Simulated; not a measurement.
# LiF: reading a Seebeck plot

LiF in the hexagonal space group P6₃mc; a = 3.029 Å and c = 4.649 Å. The bands were computed in the unnamed code with LDA on 24 × 24 × 12 k-points. The curves assume rigid bands and one relaxation time τ for all carriers.

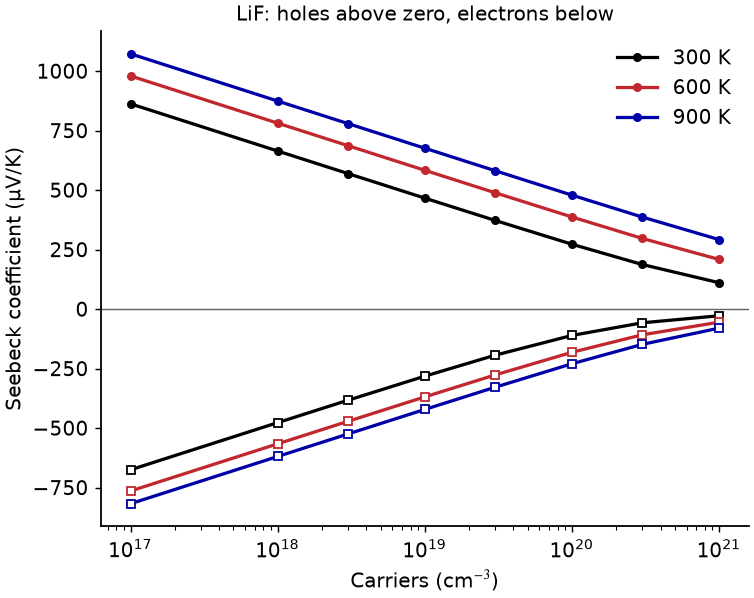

## Exercises

1. Which carriers give the larger |S| at 300 K and 10²⁰ cm⁻³?
2. What is S of holes at 10¹⁹ cm⁻³ and 300 K?
3. What does heating to 900 K do to it?
4. Why does |S| fall with doping?

## Answers

1. Holes: 273 µV/K against 111 µV/K.
2. About 466 µV/K.
3. |S| rises to 676 µV/K.
4. More carriers bring the Fermi level closer to the band of the holes or into it, so that each carries less energy relative to the Fermi level.

A crystal with so wide a gap can hardly be doped like this; the curves show what its bands alone would give. LiF normally takes another structure (Fm3̄m).

Measured cost of this study's runs, whether or not they are used above (unnamed code, LDA, LiF, 4 atoms, cutoff 420 eV), all on 4 threads of Arm Neoverse V1, shared host:

| run | k-mesh | dense mesh | wall time |
| --- | --- | --- | --- |
| SCF | 6×6×4 | – | 0.94 s |
| relaxation of atoms | 9×9×4 | – | 0.76 s |
| SCF, dense-mesh levels and bands, from a saved state | 9×9×4 | 24×24×12 | 5.5 s |
| SCF and states at listed k-points, from a saved state | 9×9×4 | – | 1.9 s |
